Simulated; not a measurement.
# Single-point calculation of GaP (charge −1)

The run: single-point calculation of GaP (16 atoms in the cell, total charge −1). Method and program: DFT, PBEsol, plane waves, PAW, no spin polarisation.

The structure derives from an entry of the Crystallography Open Database. Figures and captions count atoms from 1; the log counts them from 0 in places.

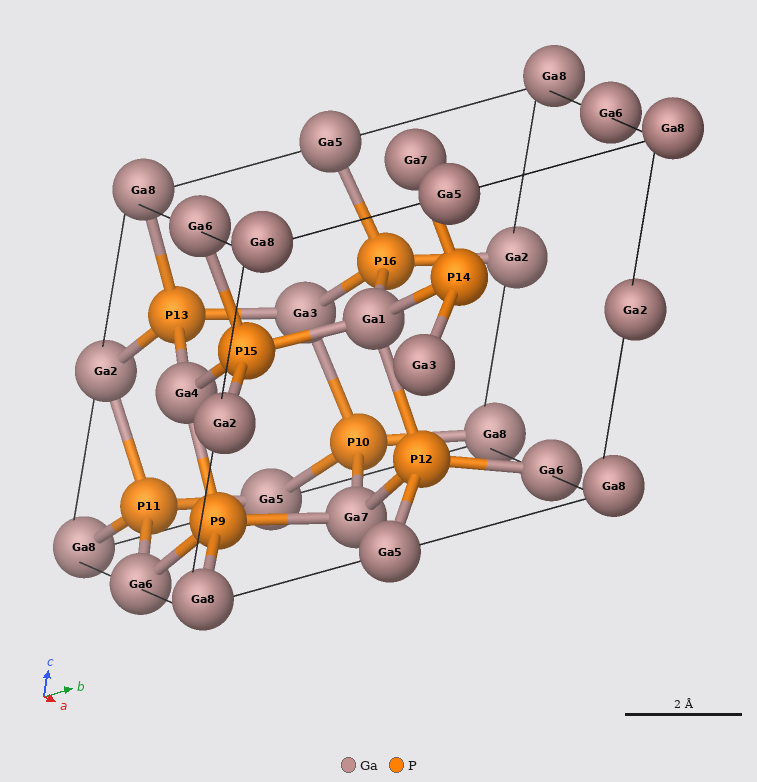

Fig. 1: The structure (ball-and-stick view of the cell of the calculation, set on other vectors, seen slightly off an axis; atoms are numbered from 1 in the order of the input).

Input file:
```yaml
crystal:
  lattice:
    - [-5.4686081064, -5.4686081064, 0.0]
    - [-5.4686081064, 0.0, -5.4686081064]
    - [0.0, -5.4686081064, -5.4686081064]
  atoms:
    - { symbol: Ga, position: [0.5221688354, 0.4234258489, 0.5708860995] }
    - { symbol: Ga, position: [0.0194837876, 0.4713971262, 0.5133976971] }
    - { symbol: Ga, position: [0.5046372015, 0.9812969805, 0.5217753379] }
    - { symbol: Ga, position: [0.0820379687, 0.9524088288, 0.5007951881] }
    - { symbol: Ga, position: [0.4922365555, 0.4965834729, 0.0058643436] }
    - { symbol: Ga, position: [0.0185129401, 0.4332486105, 0.9992252479] }
    - { symbol: Ga, position: [0.5563302863, 0.9368565601, 0.0074591403] }
    - { symbol: Ga, position: [0.0316817948, 0.9322216298, 0.0196677026] }
    - { symbol: P, position: [0.1587597392, 0.0526535089, 0.1449035312] }
    - { symbol: P, position: [0.6540641186, 0.0938319721, 0.1312858009] }
    - { symbol: P, position: [0.1271160504, 0.5657243298, 0.1282530436] }
    - { symbol: P, position: [0.6540633129, 0.5494071738, 0.1592826469] }
    - { symbol: P, position: [0.1422690486, 0.1090110884, 0.646621769] }
    - { symbol: P, position: [0.6848277532, 0.0610161439, 0.6531429371] }
    - { symbol: P, position: [0.1626504918, 0.5874709977, 0.6171197372] }
    - { symbol: P, position: [0.64967591, 0.6031330651, 0.6364585328] }
basis:
  ecutwfc: 420
kpoints:
  mp_grid: { grid: [4, 4, 4] }
hamiltonian:
  xc: pbesol
scf:
  occupations: { method: fermi_dirac, width: 0.0517 }
  initial_density: { chi_scale: 0.0 }
output:
  forces: true
  eigenvalues: true
  stress: true
total_charge: -1
```

Hardware: 4 threads of Arm Neoverse V1, 24 GiB of memory available, shared host.

Launched with:
```bash
dft run input.yaml --threads 4 --pin off --max-ram 9216MiB --backend cpu --events-out ev --progress --plain --runs-dir out
```

What the program printed:
```
Engine: dft, aarch64-unknown-linux-gnu
Pseudopotentials: kind: paw
Pseudopotential: Ga, paw, valence charge 13, recommended cutoff 420 eV (normal), Ga.paw
Pseudopotential: P, paw, valence charge 5, recommended cutoff 420 eV (normal), P.paw
Functional definition: PBEsol
  exchange = pbesol_x
  correlation = pbesol_c
Crystal: 16 atoms, lattice volume = 327.085 Å³
Basis set: ecut = 420 eV, 6375 PW (Γ), exchange–correlation on 108×108×108 points (8 copies of the dense FFT grid, shifted against one another)
Bands: 89, of which v1, the nominal top of the filled ones, is band 73 counted from 1 (72 counted from 0)
Symmetry: 1 space group operations
Space group: P1 (ITA 1), of the structure as read, at distance tolerance 6.9e-5 Å
k-points: 36 of 64 (time reversal used)
Non-local potential: Ga, projectors of the file, l = 0: 2, l = 1: 2, l = 2: 3, l = 3: 1
Non-local potential: P, projectors of the file, l = 0: 2, l = 1: 2, l = 2: 2
PAW form: soft (Blöchl's): semilocal exchange-correlation on the pseudo side does not see the compensation charge
PAW frozen core: Ga, regenerated for the run's functional, and the local potential with it (the file was generated under x = pbe(κ = 0.804, μ = 0.2195149727645171), c = pbe(β = 0.06672455060314922))
PAW frozen core: P, regenerated for the run's functional, and the local potential with it (the file was generated under x = pbe(κ = 0.804, μ = 0.2195149727645171), c = pbe(β = 0.06672455060314922))
PAW one-centre angular grid: Ga, 590 points (default); XC on 64 Gauss nodes
PAW one-centre angular grid: P, 110 points (default); XC on 64 Gauss nodes
Initial density: superposition of atomic densities (chi_scale 0, normalization cell)
Initial wavefunctions: pseudopotential atomic-orbital guess
Functional: x = pbesol(κ = 0.804, μ = 0.12345679012345678), c = pbesol(β = 0.046)
SCF iter   1: F=—  HF=-35866.057820 eV  |F-HF|=—  |Δ(HF+E_count)|=         —  Δρ=4.98e-2  dr2=1.04e1  ethr=3.10e-3  ⟨swp⟩=8.3  Hψ=13040  notcnv=0  defer=17
preconditioner: auto → Kerker (q_TF=auto, 2.382 Å⁻¹)  [metal: Δε(μ)=0.022 eV  Ē_g=12.528 eV  σ=0.052 eV  W_gap=0.11  n_scr=64 (ndim 8)  ℏωp=24.7 eV  f_vac=0.000  D(μ)=3.53/eV (n_scr^D=14)]
SCF iter   2: F=—  HF=-35863.436391 eV  |F-HF|=—  |Δ(HF+E_count)|=    2.62e0  Δρ=2.56e-2  dr2=2.39e0  ethr=3.10e-3  ⟨swp⟩=3.0  Hψ=7093  notcnv=0  defer=117
SCF iter   3: F=—  HF=-35862.869752 eV  |F-HF|=—  |Δ(HF+E_count)|=   5.67e-1  Δρ=1.23e-2  dr2=5.53e-1  ethr=1.64e-3  ⟨swp⟩=2.3  Hψ=6217  notcnv=0  defer=117
SCF iter   4: F=—  HF=-35862.696125 eV  |F-HF|=—  |Δ(HF+E_count)|=   1.74e-1  Δρ=3.21e-3  dr2=3.82e-2  ethr=3.81e-4  ⟨swp⟩=3.2  Hψ=6599  notcnv=0  defer=117
SCF iter   5: F=—  HF=-35862.702321 eV  |F-HF|=—  |Δ(HF+E_count)|=   6.20e-3  Δρ=9.12e-4  dr2=5.40e-3  ethr=2.63e-5  ⟨swp⟩=3.0  Hψ=6076  notcnv=0  defer=117
SCF iter   6: F=—  HF=-35862.702646 eV  |F-HF|=—  |Δ(HF+E_count)|=   3.24e-4  Δρ=4.83e-4  dr2=6.59e-4  ethr=3.73e-6  ⟨swp⟩=2.0  Hψ=5745  notcnv=0  defer=117
SCF iter   7: F=—  HF=-35862.702449 eV  |F-HF|=—  |Δ(HF+E_count)|=   1.96e-4  Δρ=2.74e-4  dr2=3.06e-4  ethr=4.54e-7  ⟨swp⟩=2.0  Hψ=5721  notcnv=0  defer=117
SCF iter   8: F=—  HF=-35862.702375 eV  |F-HF|=—  |Δ(HF+E_count)|=   7.37e-5  Δρ=8.31e-5  dr2=7.07e-5  ethr=2.11e-7  ⟨swp⟩=2.0  Hψ=5363  notcnv=0  defer=117
SCF iter   9: F=—  HF=-35862.702323 eV  |F-HF|=—  |Δ(HF+E_count)|=   5.21e-5  Δρ=3.22e-5  dr2=1.29e-5  ethr=4.88e-8  ⟨swp⟩=3.0  Hψ=6130  notcnv=0  defer=117
SCF iter  10: F=—  HF=-35862.702321 eV  |F-HF|=—  |Δ(HF+E_count)|=   2.36e-6  Δρ=1.10e-5  dr2=1.16e-6  ethr=8.86e-9  ⟨swp⟩=2.8  Hψ=5719  notcnv=0  defer=117
SCF iter  11: F=—  HF=-35862.702321 eV  |F-HF|=—  |Δ(HF+E_count)|=   9.52e-8  Δρ=8.52e-6  dr2=2.12e-7  ethr=8.01e-10  ⟨swp⟩=2.0  Hψ=5747  notcnv=0  defer=117
SCF iter  12: F=-35862.702321 eV  HF=-35862.702321 eV  |F-HF|=2.42e-9  |Δ(HF+E_count)|=   2.00e-7  Δρ=1.83e-6  dr2=1.53e-8  ethr=6.90e-11  ⟨swp⟩=15.0  Hψ=15680  notcnv=0
SCF 1 converged in 12 iterations: F = -35862.702321 eV  dr2 = 1.53e-8
  greatest PAW one-centre occupation: 0.994 electrons in one spin orbital (limit 2), on the Ga atom at site 0 (counted from 0), in its partial waves of l = 2
```

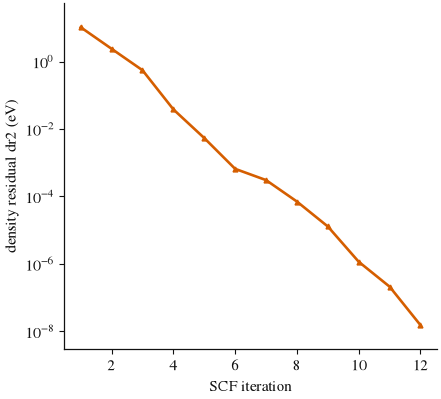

Fig. 2: Convergence of the self-consistent field: density residual dr2 against the SCF iteration. The residual falls at every step.

```
SCF converged after 12 iterations
Free energy (F): -35862.702321 eV
Harris-Foulkes:  -35862.702321 eV  (|F-HF|=2.42e-9)
Internal energy: -35862.672261 eV  (E = F + TS)
E sigma→0 (E₀):  -35862.687291 eV
Entropy (-TS):   -0.030060 eV (-1.879 meV/atom)
Fermi energy:    8.439302 eV
--- Per-component energies (eV) ---
  E_band       = -492.230683
  E_kinetic    = 1497.188630
  E_local      = -17677.214595  (includes V_loc(G=0)·N_el)
  E_nonlocal   = 3681.388802
  E_hartree    = 8157.394228
  E_xc         = -1045.432082
  E_vxc        = -962.283310  (∫ρ·V_xc dr)
  E_paw        = -20026.564093  (= ΣΔE_a)
  E_vpaw       = -3346.097798  (= ΣTr[D̂ρ^β])
  E_aug_tail   = -0.000941  (compensation charges beyond the density's cutoff)
  E_ewald      = -10456.704802
  E_core_change = 7.272591  (= ΣΔE_core)
  E_smearing   = -0.030060  (= −TS)
  E_closure    = 0.000000  (closes the sum)
  E_deformation_potential = -13.333130  (in the stress; not in F)
  Σ components = -35862.702321   (vs F -35862.702321, Δ=0.00e0)
--- Forces (eV/Å), atoms counted from 1 ---
  atom   1  Ga    -1.07429970     0.43871410     0.50425105
  atom   2  Ga    -0.28448625     0.91453603     0.27065814
  atom   3  Ga    -1.18760418    -0.57301437     0.81580211
  atom   4  Ga     0.71937142     0.52599838    -0.60121071
  atom   5  Ga     0.28022749    -1.04926180     0.67133499
  atom   6  Ga     0.09840265     0.03396866     0.47500975
  atom   7  Ga     1.15338406    -0.75749818    -0.95000615
  atom   8  Ga     0.14796685     0.44745264    -0.61123738
  atom   9  P     -1.24981739     0.15443844     0.57093885
  atom  10  P      0.36099127     0.18382803    -0.42239532
  atom  11  P     -0.36650437    -0.78801515    -0.56915189
  atom  12  P      0.01918074     0.41313480    -0.94535612
  atom  13  P      0.64583587    -0.45768868     0.32697733
  atom  14  P     -0.18625238     0.88902810     1.07910298
  atom  15  P      0.44122677    -0.81101003    -0.51651983
  atom  16  P      0.48237982     0.43538922    -0.09819994
  max |Σ_I F_I| component: 2.67e-6 eV/Å
--- Stress (GPa, compression-positive) ---
       -1.760646       0.141579       0.090666
        0.141579      -1.726839       0.056499
        0.090666       0.056499      -1.534238
  P = ⅓ Tr σ = -1.6739 GPa (-16.739 kbar)
--- Band table (eV; the first three rows and the last of 36) ---
  k-point 0: bands = ["-7.9776", "-7.9449", "-7.9015", "-7.8808", "-7.8439", "-7.8350", "-7.8039", "-7.8006", "-7.7645", "-7.7624", "-7.7516", "-7.7415", "-7.7374", "-7.7261", "-7.7224", "-7.7144", "-7.6935", "-7.6660", "-7.6581", "-7.6428", "-7.6388", "-7.6368", "-7.6341", "-7.6313", "-7.6252", "-7.6082", "-7.5979", "-7.5904", "-7.5834", "-7.5805", "-7.5709", "-7.5706", "-7.5571", "-7.5303", "-7.5214", "-7.5122", "-7.4713", "-7.4554", "-7.4120", "-7.4097", "-5.6174", "-3.6693", "-3.5806", "-3.5484", "-3.5234", "-2.6999", "-2.6015", "-2.4458", "-0.2988", "-0.0444", "0.0523", "0.2124", "0.2446", "0.4426", "0.5862", "4.0658", "4.0731", "4.1409", "4.1963", "4.2399", "4.2673", "5.5188", "5.5966", "5.6999", "5.7260", "5.7665", "5.7890", "5.8596", "6.0514", "6.8796", "6.8995", "6.9415", "7.9697", "8.0586", "8.1001", "8.2163", "8.3306", "8.3548", "8.3882", "8.4666", "8.5150", "8.6548", "8.7114", "10.5817", "10.6592", "10.7557", "11.2137", "11.3273", "11.3535"]
  k-point 1: bands = ["-7.9756", "-7.9432", "-7.8987", "-7.8790", "-7.8428", "-7.8335", "-7.8030", "-7.7993", "-7.7680", "-7.7615", "-7.7513", "-7.7417", "-7.7358", "-7.7237", "-7.7221", "-7.7116", "-7.6946", "-7.6684", "-7.6599", "-7.6423", "-7.6378", "-7.6355", "-7.6337", "-7.6315", "-7.6260", "-7.6092", "-7.5988", "-7.5935", "-7.5838", "-7.5806", "-7.5739", "-7.5697", "-7.5583", "-7.5323", "-7.5233", "-7.5135", "-7.4719", "-7.4565", "-7.4124", "-7.4101", "-5.4287", "-4.0714", "-3.6046", "-3.4926", "-3.4508", "-2.8940", "-2.7872", "-2.6174", "-0.0939", "0.2583", "0.3158", "0.4674", "0.5885", "0.8671", "1.1645", "3.5931", "3.6919", "3.7310", "4.2172", "4.2904", "4.3902", "4.7144", "4.7542", "4.9763", "5.2685", "5.3394", "5.4509", "5.6220", "5.7977", "5.8946", "6.6754", "6.7515", "8.1970", "8.3620", "8.4688", "8.5908", "8.8710", "9.1260", "9.2173", "9.2629", "9.4307", "9.5192", "9.6861", "10.8363", "10.9174", "11.0171", "11.1179", "11.2836", "11.4590"]
  k-point 2: bands = ["-7.9737", "-7.9414", "-7.8958", "-7.8774", "-7.8419", "-7.8319", "-7.8021", "-7.7978", "-7.7703", "-7.7632", "-7.7506", "-7.7427", "-7.7284", "-7.7262", "-7.7218", "-7.7073", "-7.6965", "-7.6731", "-7.6593", "-7.6413", "-7.6359", "-7.6349", "-7.6337", "-7.6310", "-7.6277", "-7.6098", "-7.5997", "-7.5972", "-7.5843", "-7.5802", "-7.5767", "-7.5693", "-7.5595", "-7.5347", "-7.5250", "-7.5148", "-7.4726", "-7.4576", "-7.4128", "-7.4105", "-5.0168", "-4.6962", "-3.5748", "-3.3808", "-3.2714", "-3.1875", "-2.9972", "-2.7759", "0.1486", "0.5224", "0.6301", "0.7035", "0.9673", "1.1716", "2.8146", "2.9935", "3.3521", "3.4913", "3.5502", "3.7292", "3.8943", "4.0029", "4.4971", "4.6203", "4.7960", "4.9639", "5.0432", "5.1512", "5.9146", "6.0803", "6.3907", "6.5371", "8.4256", "8.7093", "8.8010", "8.8966", "9.0073", "9.1201", "9.2204", "9.3561", "10.7574", "11.0104", "11.2293", "11.3115", "11.5199", "11.5523", "11.7557", "11.8812", "12.0455"]
  k-point 35: bands = ["-7.9778", "-7.9300", "-7.8965", "-7.8759", "-7.8456", "-7.8397", "-7.8008", "-7.7973", "-7.7643", "-7.7610", "-7.7532", "-7.7428", "-7.7290", "-7.7270", "-7.7219", "-7.7103", "-7.7013", "-7.6631", "-7.6608", "-7.6461", "-7.6380", "-7.6350", "-7.6327", "-7.6309", "-7.6259", "-7.6128", "-7.5956", "-7.5922", "-7.5870", "-7.5825", "-7.5764", "-7.5703", "-7.5592", "-7.5332", "-7.5216", "-7.5136", "-7.4744", "-7.4598", "-7.4130", "-7.4109", "-4.9153", "-4.8138", "-3.5430", "-3.3744", "-3.3163", "-3.2440", "-2.9742", "-2.7644", "0.3486", "0.4262", "0.7590", "0.9021", "0.9473", "1.0879", "2.7385", "2.7896", "3.1640", "3.3744", "3.5565", "3.6233", "3.8091", "3.9876", "4.6544", "4.7801", "4.8066", "4.9010", "4.9711", "5.1013", "6.1273", "6.2680", "6.3537", "6.4442", "8.5937", "8.7150", "8.8638", "8.9404", "9.0523", "9.2428", "9.3139", "9.3412", "10.9480", "11.1083", "11.2096", "11.3834", "11.4627", "11.6013", "11.7272", "11.7957", "12.0395"]
```

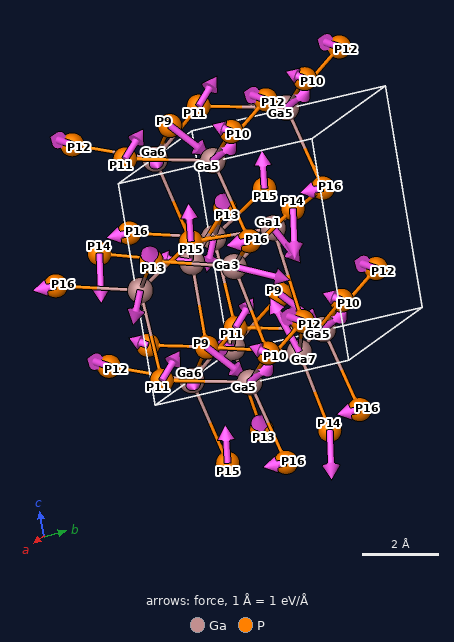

Fig. 3: Forces on the atoms as pink arrows (ball-and-stick view of the cell of the calculation, set on other vectors, seen slightly off an axis; bonded neighbours outside the cell are drawn too; atoms are numbered from 1 in the order of the input). The largest act on Ga7 (1.68 eV/Å); Ga3 (1.55 eV/Å); P14 (1.41 eV/Å); P9 (1.38 eV/Å), among others. The geometry is not a stationary point of this energy.

Key numbers:

| quantity | value |
| --- | --- |
| outcome | converged |
| space group (tolerance 0.01 Å) | P1 (1) |
| electrons treated | 145 |
| free energy | −35862.7023 eV |
| Fermi energy | 8.439 eV |
| gap on the k-point mesh | none (metallic) |
| pressure | −1.67 GPa |
| largest force (length of the vector) | 1.675 eV/Å |
| wall time | 44 s (CPU time 2.9 min) |
| peak memory | 1.3 GiB |

Notes:

Settings chosen away from the usual ones: total_charge set to -1; scf.initial_density.chi_scale set to 0.0.
